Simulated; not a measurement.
# H2PdO2 (model structure) sheet: optical absorption, part 2 of 2

A sheet has no bulk dielectric constant, so the results for H2PdO2 (model structure) are given per area. The structure is a model built here, which may or may not match a known phase.

DFT, PBE, plane-wave PAW, default files, scalar-relativistic, independent-particle optical response without local fields.

So far: The structure; Relaxation.

## Step 3: Ground state and bands

The self-consistent density comes first; it also tells whether there is a gap, which decides the occupations and the need for a Drude term.

This step: DFT, PBE, plane-wave PAW, default files, scalar-relativistic, ground state.

The cell differs from the one that the last finished run ended in (c 32.097 → 18.480 Å).

Input file input.yaml:

```yaml
crystal:
  lattice:
    - [2.943241756, -0.7790970649, 0.0]
    - [0.7941836903, 2.9692785685, 0.0]
    - [0.0, 0.0, 18.48]
  atoms:
    - { symbol: Pd, position: [0.6687528191, 0.6657808921, 0.4999775774] }
    - { symbol: O, position: [-0.3475069327, 0.1658064699, 0.4262735067] }
    - { symbol: O, position: [0.6845592724, 0.1657528708, 0.5736828981] }
    - { symbol: H, position: [-0.64528144, 1.1664863297, 0.405947007] }
    - { symbol: H, position: [0.9821801512, 0.1650797175, 0.594052993] }
kpoints:
  mp_grid: { grid: [9, 9, 1] }
  band_path:
    path:
      - [0.0, 0.0, 0.0]
      - [0.0, 0.5, 0.0]
      - [0.49872685, 0.50129762, 0.0]
      - [0.5, 0.5, 0.0]
      - [0.50127315, 0.49870238, 0.0]
      - [0.5, 0.0, 0.0]
      - [0.0, 0.0, 0.0]
    npoints: 10
scf:
  occupations: { method: fermi_dirac, width: 0.05 }
  n_extra_bands: 9
hamiltonian:
  xc: pbe
  pseudopotentials: { kind: paw }
output:
  forces: true
  stress: true
  populations: true
  write_bands: true
```

Command:

```bash
dft run input.yaml --threads 4 --pin off --max-ram 8192MiB --backend cpu --events-out ev --progress --plain --runs-dir out
```

Numbers of over 12 decimals in the logs are rounded to 6 here.

The program printed:

```text
[...]
Crystal: 5 atoms, lattice volume = 172.937 Å³
Basis set: ecut = 420 eV, 3365 PW (Γ), exchange–correlation on 48×48×250 points (8 copies of the dense FFT grid, shifted against one another)
Bands: 25, of which v1, the nominal top of the filled ones, is band 16 counted from 1 (15 counted from 0)
Symmetry: 1 space group operations
[...]
k-points: 41 of 81 (time reversal used)
[...]
SCF iter   1: F=—  HF=-8137.974741 eV  |F-HF|=—  |Δ(HF+E_count)|=         —  Δρ=3.27e-3  dr2=1.94e-2  ethr=1.77e-3  ⟨swp⟩=6.1  Hψ=5157  notcnv=0  defer=34
[...]
SCF iter   8: F=-8137.968975 eV  HF=-8137.968975 eV  |F-HF|=7.03e-9  |Δ(HF+E_count)|=   6.85e-7  Δρ=3.36e-6  dr2=1.60e-8  ethr=3.13e-10  ⟨swp⟩=11.9  Hψ=5811  notcnv=0
SCF 1 converged in 8 iterations: F = -8137.968975 eV  dr2 = 1.60e-8
[...]
NSCF: frozen V_eff on 61 k-points
SCF converged after 8 iterations
Free energy (F): -8137.968975 eV
[...]
Internal energy: -8137.968643 eV  (E = F + TS)
E sigma→0 (E₀):  -8137.968809 eV
Entropy (-TS):   -0.000332 eV (-0.066 meV/atom)
Fermi energy:    -0.740954 eV
[...]
--- Forces (eV/Å), atoms counted from 1 ---
  atom   1  Pd    -0.00487147     0.00118693    -0.00043627
  atom   2  O     -0.01256903     0.00376515    -0.00589610
  atom   3  O      0.01254504    -0.00358843     0.00433376
  atom   4  H      0.01513314    -0.00428995     0.00644117
  atom   5  H     -0.01024493     0.00292889    -0.00441742
  max |Σ_I F_I| component: 2.51e-5 eV/Å
--- Stress (GPa, compression-positive) ---
       -0.025297       0.000496      -0.009132
        0.000496      -0.001632       0.002343
       -0.009137       0.002344      -0.003967
  P = ⅓ Tr σ = -0.0103 GPa (-0.103 kbar)
--- Band table (eV; the first three rows and the last of 41) ---
  k-point 0: bands = [... 12 lower, -4.4344, -3.2867, -2.6568, -2.1057, 0.3353, 1.2969, 2.2649, 3.3172, ... 5 higher]
  k-point 1: bands = [... 12 lower, -4.3638, -3.0614, -2.6149, -2.1529, 0.0016, 1.5939, 2.5942, 3.5067, ... 5 higher]
  k-point 2: bands = [... 12 lower, -4.2404, -2.8401, -2.5186, -2.2938, -0.4262, 2.3289, 3.2693, 4.0583, ... 5 higher]
  k-point 40: bands = [... 12 lower, -3.3014, -3.2571, -2.5912, -1.1011, 0.2043, 3.1686, 5.2430, 5.3849, ... 5 higher]
--- Löwdin populations: 5 sites ---
  site symbol       q [e]
     0     Pd     16.7670
     1      O      6.8185
     2      O      6.8186
     3      H      0.6087
     4      H      0.6087
  spilling = 0.011829 (of n_electrons = 32.000000)
```

It took 3.3 s on 4 threads of Intel Xeon Gold 6455B (Sapphire Rapids), shared host; peak memory 0.68 GiB.

This step gave:

| Item | Value |
| --- | --- |
| free energy | -8137.9690 eV |
| Fermi energy | -0.7410 eV |
| gap by band count | 0.6121 eV |
| electrons | 32 |
| symmetry operations | 1 |
| gap on the path | 0.4138 eV |
| least direct gap on the path | 0.7858 eV |

There is a gap, 0.41 eV on the path, so no carriers' term is needed. The cell is left with forces up to 0.02 eV/Å after its relaxation.

The electronic bands at the labelled points (eV, zero at the Fermi level; v1 is the highest filled band, c1 the lowest empty one):

```
point     v4     v3     v2     v1    c1    c2    c3    c4
    Γ  -3.69  -2.55  -1.92  -1.36  1.08  2.04  3.01  4.06
    Y  -3.32  -2.12  -1.99  -1.66  0.53  4.79  6.25  6.69
    H  -3.06  -2.47  -2.11  -0.15  0.68  4.21  8.69  8.79
    C  -3.06  -2.47  -2.11  -0.15  0.68  4.21  8.69  8.79
   H1  -3.06  -2.47  -2.11  -0.15  0.68  4.21  8.69  8.79
    X  -2.78  -2.58  -1.90  -0.20  1.14  3.74  6.14  6.16
    Γ  -3.69  -2.55  -1.92  -1.36  1.08  2.04  3.01  4.06
```

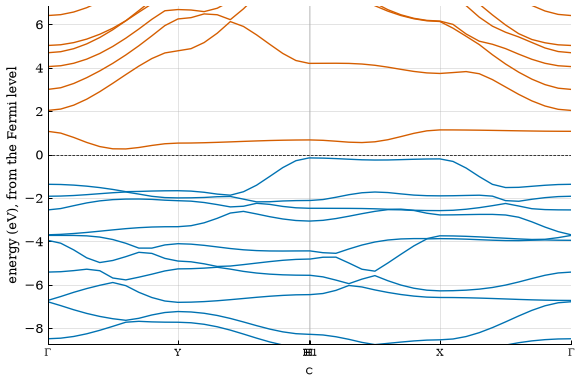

Electronic bands along the path; lines of filled and empty bands in two colours.

## Step 4: Spectrum

With the density converged, the vertical transitions are summed over the zone.

This step: DFT, PBE, plane-wave PAW, default files, scalar-relativistic, independent-particle optical response without local fields.

input.yaml, the sections that differ from step 3:

```yaml
kpoints:
  mp_grid: { grid: [9, 9, 1] }
scf:
  occupations: { method: fixed }
output:
  optics:
    e_range: [0, 12]
    de: 0.05
    sigma: 0.1
    nscf_kmesh: { grid: [12, 12, 1] }
    bands: { spectra_wanted_up_to: 12 }
# crystal, hamiltonian: as in step 3
```

The program printed:

```text
[...]
Crystal: 5 atoms, lattice volume = 172.937 Å³
Basis set: ecut = 420 eV, 3365 PW (Γ)
Bands: 21, of which v1, the nominal top of the filled ones, is band 16 counted from 1 (15 counted from 0)
Symmetry: 1 space group operations
[...]
k-points: 41 of 81 (time reversal used)
[...]
SCF iter   1: F=—  HF=-8137.974571 eV  |F-HF|=—  |Δ(HF+E_count)|=         —  Δρ=3.26e-3  dr2=1.93e-2  ethr=1.77e-3  ⟨swp⟩=5.0  Hψ=3764  notcnv=0  defer=121
[...]
SCF iter  11: F=-8137.969065 eV  HF=-8137.969065 eV  |F-HF|=2.73e-12  |Δ(HF+E_count)|=  1.35e-10  Δρ=9.37e-8  dr2=5.93e-12  ethr=1.00e-12  ⟨swp⟩=10.1  Hψ=4275  notcnv=0
SCF 1 converged in 11 iterations: F = -8137.969065 eV  dr2 = 5.93e-12
[...]
output.optics: what the bands over the 42 summed would add to eps1, eps2 and the energy-loss function is held between a lower and an upper bound (10 Lanczos steps). eps1, eps2 and their loss function (loss_summed_bands) are given on every row as the summed bands alone make them. Along an axis, on a row where the two bounds hold the loss function to about 1 % of the greater of itself and 0.5 % of |1/eps|, its cell (loss_completed) is given, with the completed eps1 and eps2 that it is formed of (a cell that is left empty reads nan in the table and null in the record). The two bounds hold it so along every axis on all 241 rows up to 12.000 eV. [rest of the remark cut]
SCF converged after 11 iterations
Free energy (F): -8137.969065 eV
[...]
Internal energy: -8137.969065 eV  (E = F + TS)
E sigma→0 (E₀):  -8137.969065 eV
Fermi energy:    -1.049901 eV
[...]
--- Band table (eV; the first three rows and the last of 41) ---
  k-point 0: bands = [... 12 lower, -4.4337, -3.2865, -2.6562, -2.1052, 0.3354, 1.2974, 2.2656, 3.2952, ... 1 higher]
  k-point 1: bands = [... 12 lower, -4.3631, -3.0612, -2.6144, -2.1525, 0.0017, 1.5944, 2.5949, 3.4854, ... 1 higher]
  k-point 2: bands = [... 12 lower, -4.2397, -2.8398, -2.5181, -2.2934, -0.4261, 2.3294, 3.2701, 4.0398, ... 1 higher]
  k-point 40: bands = [... 12 lower, -3.3010, -3.2566, -2.5908, -1.1004, 0.2044, 3.1690, 5.2435, 5.3853, ... 1 higher]
```

Elapsed: 18 s, on 4 threads; peak memory 1.3 GiB; 68 s of CPU time.

Numbers from this step:

| Property | Result |
| --- | --- |
| static polarisability along x | 1.574 Å |
| onset (0.5 % absorbance, or the direct gap if higher) | 3.824 eV |
| strongest absorbance peak | 4.438 eV |
| peak absorbance | 17.73 % |
| least direct gap on the mesh | 0.7842 eV |
| bands summed | 42 |
| spectra valid up to | 14.32 eV |
| program's estimate of the k-sum error in Im epsilon | 0.18 % |
| electrons in the f-sum | 11.29 |

The absorbance of the free sheet has structure finer than the step of the table below, so its rows give means over 1 eV, whole bins alone (the curve runs from 0 to 12 eV). Peaks (eV: height): E ∥ x 4.5: 17.7, 11.9: 9.18; E ∥ y 4.7: 22.3, 6.4: 8.00.

The absorbance of the free sheet by photon energy; means over each step:

```
photon energy (eV)  E ∥ x (%)  E ∥ y (%)
                 1    0.00151    0.00368
                 2     0.0455      0.354
                 3     0.0629      0.715
                 4       6.14       3.75
                 5       7.74       12.8
                 6       3.57       6.14
                 7       1.82       5.67
                 8       1.62       3.57
                 9       3.77       2.63
                10       4.87       2.80
                11       4.65       3.01
```

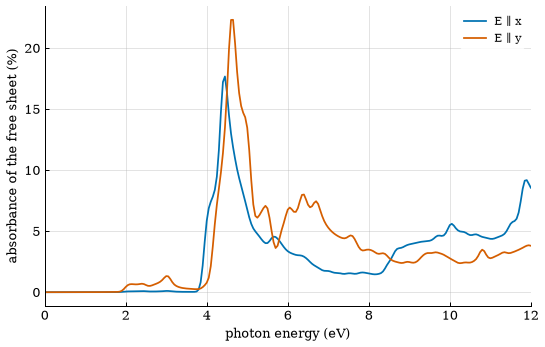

Absorbance of the free sheet, plotted against photon energy.

The Im polarisability per area has structure finer than the step of the table below, so its rows give means over 1 eV, whole bins alone (the curve runs from 0 to 12 eV). Peaks (eV: height): E ∥ x 4.5: 7.67; E ∥ y 4.6: 10.0.

The Im polarisability per area by photon energy; means over each step:

```
photon energy (eV)  E ∥ x (Å)  E ∥ y (Å)
                 1    0.00210    0.00468
                 2     0.0324      0.253
                 3     0.0337      0.384
                 4       2.59       1.53
                 5       2.77       4.98
                 6      0.981       1.71
                 7      0.419       1.37
                 8      0.323      0.731
                 9      0.682      0.472
                10      0.805      0.455
                11      0.697      0.443
```

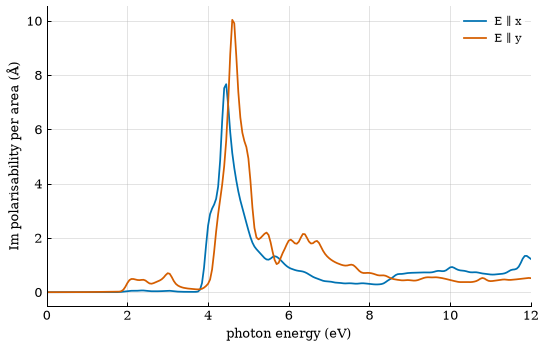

Im polarisability per area, plotted against photon energy.

Re polarisability per area against photon energy:

```
photon energy (eV)  E ∥ x (Å)  E ∥ y (Å)
                 0       1.57       1.90
                 1       1.62       1.99
                 2       1.83       2.54
                 3       2.24       2.40
                 4       5.26       4.80
                 5      -1.32      -2.43
                 6     -0.370      0.111
                 7     0.0765     -0.776
                 8      0.496     -0.408
                 9      0.702    -0.0814
                10      0.638    -0.0201
                11      0.578      0.185
                12      0.506      0.273
```

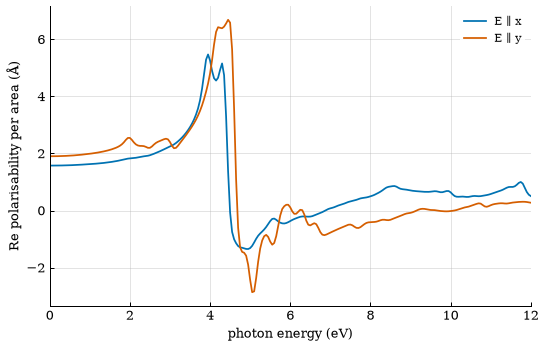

Re polarisability per area, plotted against photon energy.

## Step 5: Static response with local fields

Perturbation theory gives the static response with local fields and the functional's kernel, and it needs no empty bands.

This step: DFT, PBE, plane-wave PAW, default files, scalar-relativistic, static field response by perturbation theory with local fields.

Edit input.yaml of step 4 so:

```diff
@@ -11,2 +11,3 @@
     - { symbol: H, position: [0.9821801512, 0.1650797175, 0.594052993] }
+  periodic: [true, true, false]
 kpoints:
@@ -18,8 +19,2 @@
   pseudopotentials: { kind: paw }
-output:
-  optics:
-    e_range: [0, 12]
-    de: 0.05
-    sigma: 0.1
-    nscf_kmesh: { grid: [12, 12, 1] }
-    bands: { spectra_wanted_up_to: 12 }
+dielectric: {}
```

The program printed:

```text
[...]
Crystal: 5 atoms, lattice volume = 287.782 Å³
Basis set: ecut = 420 eV, 5607 PW (Γ), exchange–correlation on 48×48×432 points (8 copies of the dense FFT grid, shifted against one another)
Bands: 21, of which v1, the nominal top of the filled ones, is band 16 counted from 1 (15 counted from 0)
Symmetry: 1 space group operations
k-points: 41 of 81 (time reversal used)
[...]
SCF iter   1: F=—  HF=-8137.974730 eV  |F-HF|=—  |Δ(HF+E_count)|=         —  Δρ=2.54e-3  dr2=1.99e-2  ethr=1.77e-3  ⟨swp⟩=7.3  Hψ=4756  notcnv=0  defer=119
[...]
SCF iter  11: F=-8137.968916 eV  HF=-8137.968916 eV  |F-HF|=2.46e-11  |Δ(HF+E_count)|=  1.66e-10  Δρ=1.31e-7  dr2=3.23e-11  ethr=1.00e-12  ⟨swp⟩=18.3  Hψ=5010  notcnv=0
SCF 1 converged in 11 iterations: F = -8137.968916 eV  dr2 = 3.23e-11
[...]
DFPT response loops at Γ: preconditioner auto → none (the input reference at scf.mixing.eps_inf says where Resta's filter doesn't serve); β = 0.50; Broyden in place of MSR1
── the response to a field inside a basis, on 10×10×1 k-points: an SCF that follows is theirs, and a resumed run solves both again ──
Bands: 17, of which v1, the nominal top of the filled ones, is band 16 counted from 1 (15 counted from 0)
k-points: 50 of 100 (time reversal used)
[...]
Eigensolver: Dense (50 Hₖ)
SCF iter   1: F=—  HF=-8137.964746 eV  |F-HF|=—  |Δ(HF+E_count)|=         —  Δρ=2.20e-4  dr2=2.55e-5  ethr=1.00e-1
[...]
SCF iter   4: F=-8137.964761 eV  HF=-8137.964761 eV  |F-HF|=2.08e-8  |Δ(HF+E_count)|=   2.92e-7  Δρ=8.91e-6  dr2=9.39e-8  ethr=1.74e-8
SCF 1 converged in 4 iterations: F = -8137.964761 eV  dr2 = 9.39e-8
[...]
SCF converged after 11 iterations
Free energy (F): -8137.968916 eV
[...]
Internal energy: -8137.968916 eV  (E = F + TS)
E sigma→0 (E₀):  -8137.968916 eV
Fermi energy:    -4.424074 eV
[...]
--- Band table (eV; the first three rows and the last of 41) ---
  k-point 0: bands = [... 12 lower, -7.8078, -6.6606, -6.0304, -5.4794, -3.0388, -2.0768, -1.1127 (-1.1127°), 0.0332, ... 1 higher]
  k-point 1: bands = [... 12 lower, -7.7373, -6.4354, -5.9885, -5.5266, -3.3725, -1.7798 (-1.7798°), -0.7847 (-0.7847°), 0.2208, ... 1 higher]
  k-point 2: bands = [... 12 lower, -7.6139, -6.2140, -5.8923, -5.6676, -3.8003, -1.0447 (-1.0447°), -0.1111 (-0.1111°), 0.7639, ... 1 higher]
  k-point 40: bands = [... 12 lower, -6.6752, -6.6308, -5.9650, -4.4746, -3.1698, -0.2051, 1.8699 (1.8699°), 2.0096, ... 1 higher]
  ° read free of the cell's end (the report's vacuum.weakly_bound_levels)
--- Dielectric response (ions clamped): 3 representative field directions + reference, inside a basis on a mesh of 100 k-points (Σ response iterations 21) ---
  ε∞ (high-frequency dielectric tensor):
        1.568116     0.046837     0.001850
        0.046837     1.729097    -0.000479
        0.001850    -0.000479     1.122768
  α∞ (the layer's polarisability for a field applied outside it; Å, Gaussian; ε∞ is over the cell's 30.752 Å):
        1.390293     0.114620     0.004527
        0.114620     1.784244    -0.001173
        0.004527    -0.001173     0.300437
  Born effective charges Z* (e; rows j = field, columns β = displacement):
    site 0:
         0.75508    0.66151    0.05437
         0.66324    3.05564   -0.01491
         0.06645   -0.01783    0.35012
    site 1:
        -0.91212   -0.22813   -0.00989
        -0.22937   -1.70465    0.00240
        -0.02998    0.00797   -0.34303
    site 2:
        -0.91146   -0.22817   -0.00938
        -0.22980   -1.70476    0.00246
        -0.02973    0.00796   -0.34319
    site 3:
         0.53461   -0.10274   -0.01752
        -0.10226    0.17690    0.00498
        -0.00332    0.00094    0.16803
    site 4:
         0.53390   -0.10248   -0.01759
        -0.10182    0.17687    0.00507
        -0.00342    0.00097    0.16807
  Z* charge neutrality: 5.368e-3 e pre-enforcement
  solved inside a basis spanned on kpoints, on 10×10×1 k-points, its susceptibility summed on 14×14×1: ε∞ is read to err by 3.9e-3, Z* by 2.0e-2 e (field_mesh: kpoints solves on kpoints); Z* is corrected for what the basis lacks
```

Elapsed: 27 s, on 4 threads; peak memory 1.6 GiB.

Numbers from this step:

* static polarisability along x: 1.390 Å

Polarisability per area with local fields (Å):

```
1.39 0.11 0.00
0.11 1.78 0.00
0.00 0.00 0.30
```

Diagonal elements. Born, by row:

```
atom  Z*xx (e)  Z*yy (e)  Z*zz (e)
 Pd1     0.755     3.056      0.35
  O2    -0.912    -1.705    -0.343
  O3    -0.911    -1.705    -0.343
  H4     0.535     0.177     0.168
  H5     0.534     0.177     0.168
```

The principal values of the polarisability per area with local fields are 0.30, 1.36 and 1.82 Å.

## Step 6: Results

```json
{
  "gap on the path": "0.414 eV",
  "least direct gap on the path": "0.786 eV",
  "static polarisability along x": "1.57 Å",
  "onset (0.5 % absorbance, or the direct gap if higher)": "3.82 eV",
  "strongest absorbance peak": "4.44 eV",
  "peak absorbance": "17.7 %",
  "static polarisability along x (static response with local fields)": "1.39 Å"
}
```

At this level (PBE, independent particles) the H2PdO2 sheet has a static in-plane polarisability of 1.57 Å (1.39 Å with local fields) and absorbs 0.1 % of green light at normal incidence (E ∥ x). The gap is indirect (0.41 eV), so absorption without phonons can begin only at the direct gap of 0.79 eV. The absorbance passes 0.5 % only at 3.82 eV, 3.04 eV above the least direct gap: the lowest transitions are weak or forbidden for this polarisation, or few states take part. In the base run the highest peak of the absorbance is 17.7 % of normally incident light, at 4.44 eV (E ∥ x, up to 12 eV). With local fields and the functional's kernel the static response is 1.39 against 1.57 for independent particles (-12 %). In the base spectrum excitons and phonon-assisted transitions are missing, and so are local fields; PBE gaps are as a rule too small, which pulls the onset down and the polarisability up. In the base run ε includes the program's bounded estimate of what the bands above those summed add. In the base run the cell is 18.5 Å high, and the in-plane polarisability is (ε − 1) times that height over 4π; a run in another cell uses its own height.

[Logs are printed without paths, hosts, clocks, repeated set-up lines and the standing remarks that a program may print on its own settings, such as how far it seeks lower states.]

[Hosts, paths, dates, database ids (printed as entryN), source tags and the programs' standing remarks are cut or masked in the printed files.]
